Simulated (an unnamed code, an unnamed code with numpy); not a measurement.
# Band extrema and thermoelectric coefficients of GaAs, part 2 of 2

Wanted: the gap, valleys, effective masses and constant-relaxation-time transport of GaAs.

unnamed code; DFT r2SCAN, scalar-relativistic, plane waves, PAW; PAW set soft_1.

So far, gap on the ground-state mesh (eV): step 2 (a first look on a coarse mesh) 1.02; step 3 (relaxing cell and atoms, k-mesh 8×8×8, smearing width 0.02 eV) 0.970; step 8 (k-mesh 8×8×8, smearing width 0.01 eV, other band count) 0.970.

### Step 9. Transport from the interpolated bands

The bands are interpolated by star functions and summed on a fine mesh. With rigid bands and one relaxation time τ, the Seebeck coefficient is free of τ and the conductivities scale with it.

This step: DFT r2SCAN, scalar-relativistic, plane waves, PAW; PAW set soft_1 (unnamed code with numpy post-processing).

Numbers from this step:

| Property | Result |
| --- | --- |
| hole density-of-states mass at 300 K | 1.09 m_e, all valleys |
| electron density-of-states mass at 300 K | 0.0606 m_e, all valleys; rough where light |
| gap used | 0.9699 eV |

Rigid bands, constant relaxation time; rows that the mesh does not resolve are left out; x, y and z agree. Transport, by row, the first 40 of 43 rows:

| T (K) | doping (cm^-3, + holes) | mu - E_VBM (eV) | S x (uV/K) | sigma/tau x (1/(Ω m s)) | kappa_e/tau x (W/(m K s)) | S² sigma/tau x (W/(m K² s)) | R_H, B along z (cm³/C) | Lorenz number (1e-8 V²/K²) | conductivity mass (m_e) | minority/majority carriers | mean S with tau ~ 1/DOS (uV/K) |
| --- | --- | --- | --- | --- | --- | --- | --- | --- | --- | --- | --- |
| 300 | -1.00e21 | 1.759 | -31.5 | 1.30e20 | 9.55e14 | 1.29e11 | -0.00515 | 2.46 | 0.217 | 8.00e-32 | 15.1 |
| 300 | -3.00e20 | 1.55 | -44.8 | 4.84e19 | 3.41e14 | 9.71e10 | -0.0179 | 2.35 | 0.175 | 8.70e-28 | -21.4 |
| 300 | -1.00e20 | 1.435 | -74.7 | 1.90e19 | 1.39e14 | 1.06e11 | -0.0579 | 2.43 | 0.148 | 2.30e-25 | 22.4 |
| 300 | -3.00e19 | 1.345 | -69 | 7.49e18 | 6.97e13 | 3.57e10 | -0.207 | 3.1 | 0.113 | 2.40e-23 | 50.2 |
| 300 | 1.00e17 | 0.1461 | 734.1 | 7.20e15 | 4.39e10 | 3.88e9 | 77.2 | 2.03 | 0.391 | 5.40e-14 | 659.5 |
| 300 | 1.00e18 | 0.0863 | 535.9 | 7.21e16 | 4.39e11 | 2.07e10 | 7.71 | 2.03 | 0.391 | 5.40e-16 | 461.6 |
| 300 | 3.00e18 | 0.0574 | 441.8 | 2.17e17 | 1.32e12 | 4.24e10 | 2.56 | 2.03 | 0.39 | 5.80e-17 | 368.2 |
| 300 | 1.00e19 | 0.0242 | 340.1 | 7.30e17 | 4.40e12 | 8.45e10 | 0.756 | 2.01 | 0.386 | 4.90e-18 | 268.7 |
| 300 | 3.00e19 | -0.0095 | 250.7 | 2.24e18 | 1.32e13 | 1.41e11 | 0.242 | 1.96 | 0.378 | 4.40e-19 | 186.9 |
| 300 | 1.00e20 | -0.0567 | 157.6 | 7.80e18 | 4.42e13 | 1.94e11 | 0.0665 | 1.89 | 0.361 | 2.10e-20 | 120.5 |
| 300 | 3.00e20 | -0.1266 | 79.5 | 2.38e19 | 1.48e14 | 1.51e11 | 0.02 | 2.07 | 0.355 | 4.70e-22 | 60.6 |
| 300 | 1.00e21 | -0.2835 | 35.6 | 7.04e19 | 5.09e14 | 8.92e10 | 0.00547 | 2.41 | 0.401 | 3.30e-25 | 17.3 |
| 600 | -1.00e21 | 1.742 | -60.8 | 1.26e20 | 1.88e15 | 4.66e11 | -0.00521 | 2.49 | 0.224 | 2.10e-16 | 9.5 |
| 600 | -3.00e20 | 1.537 | -88.7 | 4.70e19 | 6.63e14 | 3.70e11 | -0.0181 | 2.35 | 0.18 | 3.80e-14 | -12.6 |
| 600 | -1.00e20 | 1.409 | -126.8 | 1.84e19 | 2.90e14 | 2.95e11 | -0.059 | 2.63 | 0.153 | 1.30e-12 | 51.4 |
| 600 | -3.00e19 | 1.295 | -130 | 7.03e18 | 1.50e14 | 1.19e11 | -0.215 | 3.56 | 0.12 | 4.10e-11 | 21.2 |
| 600 | -1.00e19 | 1.176 | -118.2 | 3.05e18 | 5.92e13 | 4.26e10 | -0.647 | 3.23 | 0.0924 | 1.20e-9 | -42.9 |
| 600 | -1.00e18 | 0.9752 | -240.9 | 3.82e17 | 5.21e12 | 2.22e10 | -6.38 | 2.27 | 0.0738 | 5.90e-7 | -190.9 |
| 600 | -1.00e17 | 0.8441 | -430.4 | 3.93e16 | 5.08e11 | 7.28e9 | -63.7 | 2.16 | 0.0718 | 7.50e-5 | -381.1 |
| 600 | 1.00e17 | 0.3528 | 815.6 | 7.62e15 | 8.61e10 | 5.07e9 | 64.8 | 1.88 | 0.37 | 7.70e-5 | 717.8 |
| 600 | 1.00e18 | 0.2336 | 618.1 | 7.62e16 | 7.84e11 | 2.91e10 | 6.5 | 1.72 | 0.37 | 7.70e-7 | 566.7 |
| 600 | 3.00e18 | 0.1764 | 523.5 | 2.29e17 | 2.35e12 | 6.27e10 | 2.16 | 1.71 | 0.37 | 8.40e-8 | 472.8 |
| 600 | 1.00e19 | 0.113 | 420 | 7.63e17 | 7.86e12 | 1.35e11 | 0.647 | 1.72 | 0.369 | 7.40e-9 | 370.4 |
| 600 | 3.00e19 | 0.0527 | 326.2 | 2.30e18 | 2.38e13 | 2.44e11 | 0.213 | 1.73 | 0.368 | 7.70e-10 | 279.1 |
| 600 | 1.00e20 | -0.0212 | 225.2 | 7.69e18 | 8.16e13 | 3.90e11 | 0.0621 | 1.77 | 0.366 | 5.50e-11 | 184.9 |
| 600 | 3.00e20 | -0.1104 | 138.8 | 2.28e19 | 2.64e14 | 4.40e11 | 0.0197 | 1.93 | 0.37 | 3.30e-12 | 105 |
| 600 | 1.00e21 | -0.2751 | 71.1 | 6.98e19 | 9.46e14 | 3.53e11 | 0.00544 | 2.26 | 0.404 | 4.10e-14 | 40.2 |
| 900 | -1.00e21 | 1.717 | -91 | 1.22e20 | 2.70e15 | 1.01e12 | -0.00527 | 2.47 | 0.232 | 4.30e-11 | 2.6 |
| 900 | -3.00e20 | 1.51 | -129.9 | 4.49e19 | 9.87e14 | 7.58e11 | -0.0185 | 2.44 | 0.188 | 2.10e-9 | 9.8 |
| 900 | -1.00e20 | 1.367 | -172.6 | 1.74e19 | 4.41e14 | 5.19e11 | -0.0605 | 2.81 | 0.162 | 3.90e-8 | 28.8 |
| 900 | -3.00e19 | 1.232 | -195.7 | 6.41e18 | 2.11e14 | 2.46e11 | -0.222 | 3.66 | 0.132 | 7.50e-7 | -22.5 |
| 900 | -1.00e19 | 1.112 | -214.9 | 2.60e18 | 9.06e13 | 1.20e11 | -0.685 | 3.88 | 0.109 | 1.10e-5 | -84.7 |
| 900 | -3.00e18 | 0.9917 | -271.8 | 8.87e17 | 2.92e13 | 6.55e10 | -2.28 | 3.65 | 0.0953 | 1.70e-4 | -166.3 |
| 900 | -1.00e18 | 0.8954 | -349.2 | 3.11e17 | 1.01e13 | 3.79e10 | -6.8 | 3.59 | 0.0907 | 0.0017 | -250.1 |
| 900 | -1.00e17 | 0.7225 | -478.9 | 3.81e16 | 3.66e12 | 8.74e9 | -54.6 | 10.7 | - | 0.14 | -430.8 |
| 900 | 1.00e17 | 0.569 | 274.6 | 1.38e16 | 7.27e12 | 1.04e9 | -37.7 | 58.3 | - | 0.14 | -560.6 |
| 900 | 1.00e18 | 0.4017 | 652.9 | 7.56e16 | 2.46e12 | 3.22e10 | 5.74 | 3.62 | 0.374 | 0.0019 | 189.1 |
| 900 | 3.00e18 | 0.3164 | 569.3 | 2.25e17 | 3.93e12 | 7.28e10 | 2.01 | 1.94 | 0.376 | 2.10e-4 | 458.1 |
| 900 | 1.00e19 | 0.222 | 467 | 7.48e17 | 1.18e13 | 1.63e11 | 0.606 | 1.75 | 0.377 | 1.80e-5 | 414 |
| 900 | 3.00e19 | 0.1341 | 373 | 2.24e18 | 3.52e13 | 3.12e11 | 0.201 | 1.74 | 0.377 | 2.00e-6 | 325.9 |

Mean of the diagonal. Table of Seebeck coefficient by p-type doping:

| p-type doping (cm^-3) | 300 K (μV/K) | 600 K (μV/K) | 900 K (μV/K) |
| --- | --- | --- | --- |
| 1.0e17 | 734 | 816 | 275 |
| 1.0e18 | 536 | 618 | 653 |
| 3.0e18 | 442 | 524 | 569 |
| 1.0e19 | 340 | 420 | 467 |
| 3.0e19 | 251 | 326 | 373 |
| 1.0e20 | 158 | 225 | 271 |
| 3.0e20 | 79.5 | 139 | 183 |
| 1.0e21 | 35.6 | 71.1 | 103 |

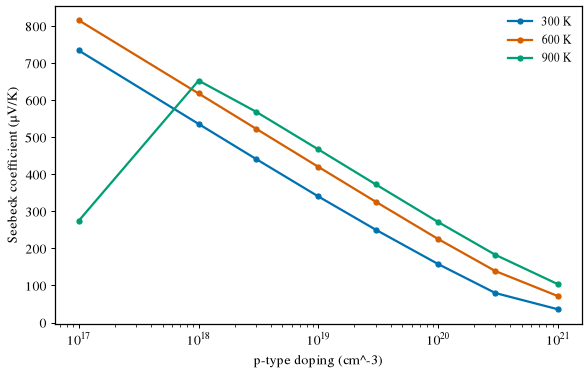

Seebeck coefficient against p-type doping.

The density of states by energy, zero at the valence-band maximum; read off at these points:

| energy (eV) | density of states (states/eV/cell) |
| --- | --- |
| -1.50 | 1.22 |
| -1.25 | 1.26 |
| -1.00 | 0.768 |
| -0.75 | 0.538 |
| -0.50 | 0.345 |
| -0.25 | 0.219 |
| 0.00 | 0.014 |
| 0.25 | 0 |
| 0.50 | 0 |
| 0.75 | 0 |
| 1.00 | 0.001 |
| 1.25 | 0.0035 |
| 1.50 | 0.067 |
| 1.75 | 0.243 |
| 2.00 | 0.574 |
| 2.25 | 0.895 |

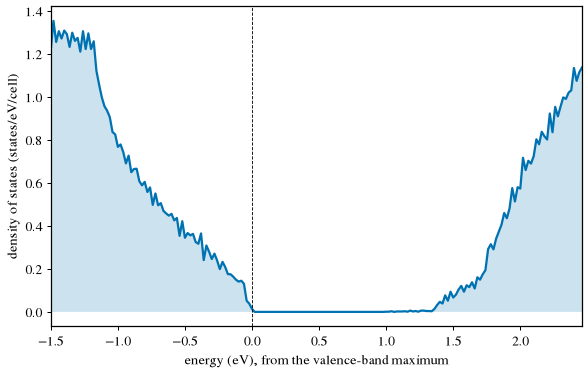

Density of states against energy.

The hot, lightly doped rows show conduction by both carriers. Its onset is set by the gap, which a semilocal level does not get right.

Settings: bands on 18×18×18 points, 1247 star functions (5 a point), sums on 108×108×108; no shift of the gap.

The thermal density-of-states mass of electrons, 0.061 mₑ, differs from 0.051 mₑ from the curvature and the valley count: the sum on the mesh is rough for so light a band.

### Step 10. Results

```yaml
gap: 0.970 eV, direct
valence_band_maximum: Γ
conduction_band_minimum: Γ
electron_masses_m: 0.0512, 0.0512, 0.0512
hole_masses_along_100_from_the_top_branch_down_m: 0.341, 0.341, 0.0507
hole_masses_along_111_from_the_top_branch_down_m: 0.794, 0.794, 0.0434
seebeck_coefficient_at_300_k_p_type_1e19_cm_minus3_x_y_z: 340, 340, 340 µV/K
```

In words: GaAs has a direct gap of 0.97 eV at this level, from Γ to Γ, with conductivity masses of 0.051 mₑ (from the curvature) for electrons and 0.39 mₑ (thermal average) for holes. The conduction valley is nearly isotropic. It turns non-parabolic quickly (1.1 per eV), so the mass rises with filling. The valence top is 3-fold degenerate, so holes have several branches whose masses depend on direction. Spin–orbit coupling, left out here, would split a branch off, which lowers the hole density of states and the p-type Seebeck coefficient. At 1e20 cm⁻³ and 300 K the power factor over τ is larger for holes, by a factor of 1.8; equal relaxation times are assumed, which favours heavy bands. At low doping and high temperature, carriers excited across this gap cut the Seebeck coefficient and raise the Lorenz number. In a two-band k·p picture mₑ/m* = 1 + E_P/E_g, which gives a Kane energy of 18 eV: the mass scales with the gap, so a level that opens the gap makes the electrons heavier. Between 1e17 and 1e18 cm⁻³ the Seebeck coefficient of holes falls by 198 µV/K, the (k/e) ln 10 = 198 µV/K a decade of a non-degenerate gas. Semilocal functionals usually give gaps that are too small, and light masses that are too light along with them. Spin–orbit coupling is left out, which can shift and split bands of the heavier elements. The PAW files were made for PBE, whichever functional acts on the valence electrons.

Computed beside measured:

| quantity | measured | r2SCAN |
| --- | --- | --- |
| lattice constant a (Å) | 5.653 | 5.665 (+0.2 %) |
| band gap (direct gap) (eV) | 1.412 | 0.97 (-0.44 eV) |

Measured values from pmc:9457441 (2022) and arxiv:0805.2212 (2008).

Verdict: The lattice constant a is off by +0.2 %: good agreement. The band gap is off by -0.44 eV: a clear miss. Local and semilocal functionals usually give gaps below the measured ones. Zero-point and thermal motion shift the measured gap. The grades are ours: good and fair within 0.7 and 1.5 % for the lattice constant a. For lattice constants the calculation has a static lattice, without zero-point motion or thermal expansion.

Wall times in the study that this comes from, which may hold more runs than are used here (unnamed code, r2SCAN, GaAs, 2 atoms, cutoff 500 eV), all on 4 threads of AMD EPYC (Zen 3), shared host:

| run | k-mesh | dense mesh | runs | wall time |
| --- | --- | --- | --- | --- |
| SCF | 6×6×6 | – | 1 | 2.3 s |
| cell relaxation | 8×8×8 | – | 2 | 6.2 to 11 s each |
| SCF, dense-mesh levels and bands, from a saved state | 8×8×8 | 18×18×18 | 1 | 13 s |
| SCF and states at listed k-points, from a saved state | 8×8×8 | – | 3 | 3.6 to 12 s each |

Each time is that of one step. Some steps read the files of earlier runs, which need not all be listed here.

[Launcher and loader lines and one remark on files are left out of these logs.]

[Logs are printed without paths, hosts, clocks, repeated set-up lines and the standing remarks that a program may print on its own settings, such as how far it seeks lower states.]

[Hosts, paths, dates, database ids (printed as entryN), source tags and the programs' standing remarks are cut or masked in the printed files.]
